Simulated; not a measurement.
# Quasi-harmonic thermodynamics of BaTe (Fm-3m), part 2 of 4

Aim: the lattice, expansion, heat capacity and bulk modulus of BaTe as it warms.

DFT r2SCAN, scalar-relativistic, plane waves, PAW (the session's first sound run).

So far. Step 2 (A first coarse run): The start is under 4.1 GPa at this level and looks like an insulator or semiconductor on this mesh. Step 5 (Tight relaxation): The residual pressure is 0.0084 GPa, small enough for phonons.

The database entry behind the starting cell differs from later determinations by our own check (about 2.5 % short), so it need not match the best structure at ambient conditions.

### 6. An input with a fault

This input was changed on purpose, to see how the program answers.

input.yaml reads:

```yaml
crystal:
  lattice:
    - [0.0, 3.5312210603, 3.5312210603]
    - [3.5312210603, 0.0, 3.5312210603]
    - [3.5312210603, 3.5312210603, 0.0]
  atoms:
    - { symbol: Ba, position: [0.0, 0.0, 0.0] }
    - { symbol: Te, position: [0.5, 0.5, 0.5] }
kpoints:
  mp_grid: { grid: [8, 8, 8] }
hamiltonian:
  xc: r2scan
scf:
  occupations: { method: fixed }
  max_iter: 50
output:
  eigenvalues: true
phonons:
  method: dfpt
  qmesh: [2, 2, 2]
  amplitude: 0.01
  thermal_expansion: {}
```

Launch:

```
$ dft run input.yaml --threads 4 --pin off --max-ram 8192MiB --backend cpu --events-out ev --progress --plain --runs-dir out
```

Numbers of over 12 decimals in the logs are rounded to 6 here.

The program printed:

```text
Error: invalid value for `phonons.amplitude`: set with method: dfpt — a finite-displacement knob (the displacement step); dfpt computes the analytic response in the run's own cell, with no displaced geometries; remove amplitude or use method: fd, without the keys that are dfpt's alone (method's entry in the input reference names them)
```

Wall time 0.02 s (4 threads of Arm Neoverse V2, shared host); peak memory 0.031 GiB.

The input was rejected at the start.

The program's message: “Error: invalid value for `phonons.amplitude`: set with method: dfpt — a finite-displacement knob (the displacement step); dfpt computes the analytic response in the run's own cell, with no displaced g …”

The fault put into the input: a displacement amplitude under linear response.

### 7. Phonons on strained cells, cutoff 580 eV, functional r2SCAN

The study relaxes the crystal at several strains, solves the phonons on some of them and minimises the free energy at each temperature (static energy, vibrations, the electrons in a metal, and PV under a set pressure); the q-mesh sets how far the force constants reach.

Changes to input.yaml since step 6:

```diff
@@ -14,3 +14,2 @@
   occupations: { method: fixed }
-  max_iter: 50
 output:
@@ -20,3 +19,3 @@
   qmesh: [2, 2, 2]
-  amplitude: 0.01
+  temperatures: { t_max: 800.0, t_step: 50 }
   thermal_expansion: {}
```

The program printed:

```text
[...]
Crystal: 2 atoms, lattice volume = 88.065 Å³
Basis set: ecut = 580 eV, 2741 PW (Γ), exchange–correlation on 200×200×200 points (125 copies of the dense FFT grid, shifted against one another)
Bands: 17, of which v1, the nominal top of the filled ones, is band 13 counted from 1 (12 counted from 0)
Symmetry: 48 space group operations
[...]
k-points: 29 of 512
[...]
SCF iter   1: F=—  HF=-12963.488822 eV  |F-HF|=—  |Δ(HF+E_count)|=         —  Δρ=3.05e-3  dr2=1.30e-2  dr2_τ=2.53e-3  ethr=1.77e-3  ⟨swp⟩=5.8  Hψ=2435  notcnv=0  defer=37
[...]
SCF iter   8: F=-12963.526000 eV  HF=-12963.526000 eV  |F-HF|=0.00e0  |Δ(HF+E_count)|=  3.77e-10  Δρ=5.94e-8  dr2=2.27e-12  dr2_τ=1.77e-13  ethr=1.00e-12  ⟨swp⟩=9.6  Hψ=3429  notcnv=0
SCF 1 converged in 8 iterations: F = -12963.526000 eV  dr2 = 2.27e-12
[...]
relax step   1: F+E_penalty+E_count = -12963.52599979 eV  Δ(F+E_penalty+E_count) = +0.000e0 eV  max|allowed force component| = 1.703e-29 eV/Å  Δτ_max = 0.0000 Å  (8 SCF iters, accepted)
SCF converged after 8 iterations
Free energy (F): -12963.526000 eV
[...]
Internal energy: -12963.526000 eV  (E = F + TS)
E sigma→0 (E₀):  -12963.526000 eV
Fermi energy:    5.901828 eV
[...]
--- Stress (GPa, compression-positive) ---
        0.007500       0.000000      -0.000000
       -0.000000       0.007500      -0.000000
       -0.000000      -0.000000       0.007500
  P = ⅓ Tr σ = 0.0075 GPa (0.075 kbar)
--- Band table (eV; the first three rows and the last of 29) ---
  k-point 0: bands = [... 9 lower, -3.8033, 5.9018, 5.9018, 5.9018, 9.3326, 9.3326, 9.3326, 9.4470]
  k-point 1: bands = [... 9 lower, -3.6960, 5.4527, 5.7023, 5.7023, 9.3439, 9.5224, 9.5224, 10.0531]
  k-point 2: bands = [... 9 lower, -3.4466, 4.6589, 5.3135, 5.3135, 9.4879, 10.0342, 10.0342, 11.2614]
  k-point 28: bands = [... 9 lower, -3.4089, 4.7308, 5.0245, 5.0245, 9.8382, 9.8382, 11.3197, 11.5878]
── thermal expansion: 3 new cells, 3 in all ──
thermal expansion: relaxation of cell 2
thermal expansion: relaxation of cell 3
── thermal expansion: 2 new cells, 5 in all ──
thermal expansion: relaxation of cell 4
thermal expansion: lower-state search of cell 4
thermal expansion: phonons of cell 4
thermal expansion: relaxation of cell 5
thermal expansion: phonons of cell 5
── thermal expansion: 5 new cells, 10 in all ──
thermal expansion: relaxation of cell 6
thermal expansion: relaxation of cell 7
thermal expansion: relaxation of cell 8
thermal expansion: relaxation of cell 9
thermal expansion: relaxation of cell 10
thermal expansion: phonons of cell 6
thermal expansion: phonons of cell 7
--- Relaxed structure (1 steps of the walk, 1 accepted, 0 SCFs on fresh bases) ---
  F+E_penalty+E_count = -12963.52599979 eV   max|allowed force component| = 1.703e-29 eV/Å
  atoms:
    - { symbol: Ba, position: [0.0, 0.0, 0.0] }
    - { symbol: Te, position: [0.5, 0.5, 0.5] }
--- Thermal expansion: 10 cells in 3 rounds, 0 GPa ---
  no lower state was reached at cell 4
  without vibrations: a 4.99431, b 4.99431, c 4.99431 Å, V 88.0867 Å³, B 30.63 GPa
  at 0 K: a 4.99890, b 4.99890, c 4.99890 Å, V 88.3303 Å³, B 30.37 GPa
  zero-point expansion: a +0.092, b +0.092, c +0.092, V +0.276 %
      T/K        a/Å        b/Å        c/Å       V/Å³ | expansion of a, b, c, V (1e-6/K)   | that of V in the mean from 25 °C | C_P, C_V (J/mol K of the cell) | B_T, B_S (GPa)
     0.00    4.99890    4.99890    4.99890    88.3303 |    0.00    0.00    0.00    0.00 |   37.55 |     0.000     0.000 |    30.37    30.37
   100.00    5.00278    5.00278    5.00278    88.5359 |   13.41   13.41   13.41   40.23 |   44.88 |    44.853    44.595 |    29.90    30.07
   200.00    5.01004    5.01004    5.01004    88.9218 |   15.18   15.18   15.18   45.53 |   46.59 |    49.141    48.493 |    29.18    29.57
   298.15    5.01770    5.01770    5.01770    89.3303 |   15.91   15.91   15.91   47.72 |       - |    50.298    49.258 |    28.45    29.06
   350.00    5.02188    5.02188    5.02188    89.5539 |   16.23   16.23   16.23   48.69 |   48.27 |    50.688    49.432 |    28.06    28.78
   450.00    5.03019    5.03019    5.03019    89.9992 |   16.84   16.84   16.84   50.51 |   49.31 |    51.311    49.613 |    27.29    28.22
   550.00    5.03882    5.03882    5.03882    90.4633 |   17.46   17.46   17.46   52.38 |   50.36 |    51.883    49.704 |    26.50    27.66
   650.00    5.04780    5.04780    5.04780    90.9474 |   18.13   18.13   18.13   54.39 |   51.45 |    52.461    49.757 |    25.68    27.08
   750.00    5.05714    5.05714    5.05714    91.4532 |   18.86   18.86   18.86   56.58 |   52.60 |    53.074    49.789 |    24.84    26.48
   800.00    5.06196    5.06196    5.06196    91.7150 |   19.25   19.25   19.25   57.76 |   53.19 |    53.400    49.801 |    24.41    26.18
  the static fit leaves 0.000 meV an atom of the energies and, of the stresses, 0.000 GPa of each cell's largest along a strain (root mean squares over the cells), whose Pulay part it has at -0.002 GPa
  vibrations' free energy: its fit passes through its cells
  the electrons' free energy at temperature is not in it: every band gap is over 0.83 eV
  free energies summed between the sampled wave vectors
  estimated error of the fitted expansion in any direction: up to 0.033e-6/K, at 800 K, with few degrees of freedom (an estimate, not a bound: it was exceeded on models of known expansion)
  by sums over the sampled wave vectors an expansion of the volume parts by up to 2.64e-6/K
  by a static energy of one degree less an expansion of the volume parts by up to 0.08e-6/K
  the FFT grids of the static calculations differ: 40 × 40 × 40, 45 × 45 × 45
  band gaps on the cells' k-points are 1.946 to 2.129 eV
```

Wall time 22 min (4 threads); peak memory 3.2 GiB; 87 min of CPU time.

Numbers from this step:

- pressure: 0.007500 GPa
- volume expansion coefficient at 298 K: 47.72 1e-6/K
- C_P at 298 K: 25.15 J/mol-atom/K
- entropy at 298 K: 50.75 J/mol-atom/K
- isothermal bulk modulus at 298 K: 28.45 GPa
- Grüneisen parameter at 298 K: 1.483
- volume at 298 K: 44.66 Å³/atom
- principal linear expansion coefficients at 298 K: 15.91, 15.91, 15.91 1e-6/K

Strained cells of the study; zero-point energy where phonons were solved; the pressures are stresses at a fixed cutoff and can carry an offset from the finite basis. Expansion cells, by row:

```
cell  |a| (Å)  |b| (Å)  |c| (Å)  V (Å³/atom)  E - E_lowest (meV/atom)  pressure, compression positive (GPa)  gap (eV)  zero-point energy (meV/atom)
   1    4.994    4.994    4.994        44.03                        0                                 0.006     2.002                             -
   2    5.034    5.034    5.034         45.1                    2.313                                 -0.69     2.045                             -
   3    4.954    4.954    4.954        42.99                    2.503                                 0.778     1.957                             -
   4    4.995    4.995    4.995        44.05                        0                                -0.009     2.003                         14.74
   5     5.02     5.02     5.02        44.72                    0.959                                -0.452      2.03                          14.4
   6    5.053    5.053    5.053        45.63                    5.104                                -1.003     2.064                         13.93
   7    5.083    5.083    5.083        46.43                    11.28                                -1.444     2.093                         13.53
   8    4.945    4.945    4.945        42.75                    3.802                                 0.969     1.946                             -
   9     4.97     4.97     4.97         43.4                    0.925                                 0.464     1.975                             -
  10    5.124    5.124    5.124        47.56                    23.35                                 -1.99     2.129                             -
```

Quasi-harmonic; a, b, c are the run's own cell vectors. Expansion, by row:

```
T (K)  a (Å)  b (Å)  c (Å)  alpha (deg)  beta (deg)  gamma (deg)  cell volume (Å³/cell)  alpha_a (1e-6/K)  alpha_b (1e-6/K)  alpha_c (1e-6/K)  alpha_V (1e-6/K)  C_P (J/mol-atom/K)  C_V (J/mol-atom/K)  S (J/mol-atom/K)  B_T (GPa)  B_S (GPa)  Grueneisen  extrapolation  fit error (1e-6/K)
    0  4.999  4.999  4.999           60          60           60                  88.33                 0                 0                 0                 0                   0                   0                 0      30.37      30.37           -              0                   0
   50      5      5      5           60          60           60                  88.38              9.29              9.29              9.29             27.87               16.48               16.45             10.61      30.23      30.29       1.363              0                0.01
  100  5.003  5.003  5.003           60          60           60                  88.54             13.41             13.41             13.41             40.23               22.43                22.3              24.4       29.9      30.07       1.438              0                0.01
  150  5.006  5.006  5.006           60          60           60                  88.72             14.59             14.59             14.59             43.77               23.95               23.72             33.83      29.55      29.83       1.457              0                0.01
  200   5.01   5.01   5.01           60          60           60                  88.92             15.18             15.18             15.18             45.53               24.57               24.25             40.82      29.18      29.57       1.467              0                0.01
  250  5.014  5.014  5.014           60          60           60                  89.13             15.58             15.58             15.58             46.75               24.92                24.5             46.34      28.81      29.31       1.476              0                0.01
298.1  5.018  5.018  5.018           60          60           60                  89.33             15.91             15.91             15.91             47.72               25.15               24.63             50.75      28.45      29.06       1.483              0                0.01
  300  5.018  5.018  5.018           60          60           60                  89.34             15.92             15.92             15.92             47.76               25.16               24.63             50.91      28.44      29.05       1.483              0                0.01
  350  5.022  5.022  5.022           60          60           60                  89.55             16.23             16.23             16.23             48.69               25.34               24.72              54.8      28.06      28.78       1.491              0                0.01
  400  5.026  5.026  5.026           60          60           60                  89.77             16.53             16.53             16.53              49.6               25.51               24.77             58.19      27.68       28.5       1.498              0                0.01
  450   5.03   5.03   5.03           60          60           60                     90             16.84             16.84             16.84             50.51               25.66               24.81             61.21      27.29      28.22       1.506              0                0.01
  500  5.034  5.034  5.034           60          60           60                  90.23             17.14             17.14             17.14             51.43                25.8               24.83             63.92       26.9      27.94       1.513              0                0.02
  550  5.039  5.039  5.039           60          60           60                  90.46             17.46             17.46             17.46             52.38               25.94               24.85             66.38       26.5      27.66       1.521              0                0.02
  600  5.043  5.043  5.043           60          60           60                   90.7             17.79             17.79             17.79             53.37               26.08               24.87             68.65      26.09      27.37       1.529              0                0.02
  650  5.048  5.048  5.048           60          60           60                  90.95             18.13             18.13             18.13             54.39               26.23               24.88             70.74      25.68      27.08       1.538              0                0.02
  700  5.052  5.052  5.052           60          60           60                   91.2             18.49             18.49             18.49             55.46               26.38               24.89             72.69      25.27      26.78       1.546              0                0.02
  750  5.057  5.057  5.057           60          60           60                  91.45             18.86             18.86             18.86             56.58               26.54               24.89             74.51      24.84      26.48       1.555              0                0.02
  800  5.062  5.062  5.062           60          60           60                  91.72             19.25             19.25             19.25             57.76                26.7                24.9             76.23      24.41      26.18       1.564              0                0.03
```

The expansion coefficient by temperature; values in 1e-6/K:

```
temperature (K)  volume  principal 1
              0       0            0
             50    27.9         9.29
            100    40.2         13.4
            150    43.8         14.6
            200    45.5         15.2
            250    46.8         15.6
            298    47.7         15.9
            300    47.8         15.9
            350    48.7         16.2
            400    49.6         16.5
            450    50.5         16.8
            500    51.4         17.1
            550    52.4         17.5
            600    53.4         17.8
            650    54.4         18.1
            700    55.5         18.5
            750    56.6         18.9
            800    57.8         19.2
```

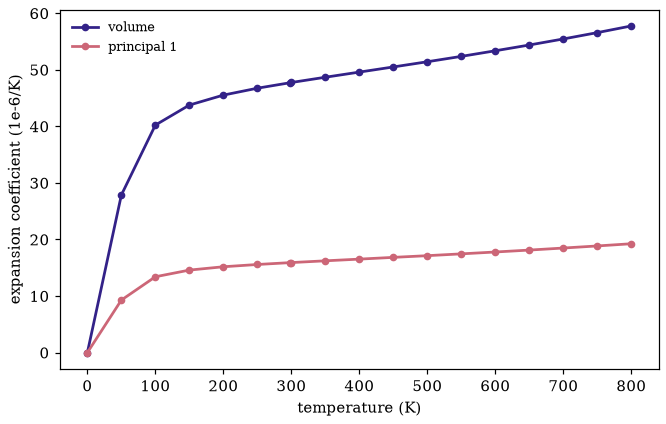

Expansion coefficient, plotted against temperature.

At 298 K the volume expansion is 47.7 × 10⁻⁶/K and B_T is 28.5 GPa. The program raised the cutoff to 580 eV by itself: with no cutoff typed, the study takes about 1.16 times the default for its relaxations and scales it with the volume for the phonons.

(Continued in part 3 of 4.)

[Logs are printed without paths, hosts, clocks, repeated set-up lines and the standing remarks that a program may print on its own settings, such as how far it seeks lower states.]

[Hosts, paths, dates, database ids (printed as entryN), source tags and the programs' standing remarks are cut or masked in the printed files.]

[A step with changed settings may run another functional than the one named; its input shows which.]
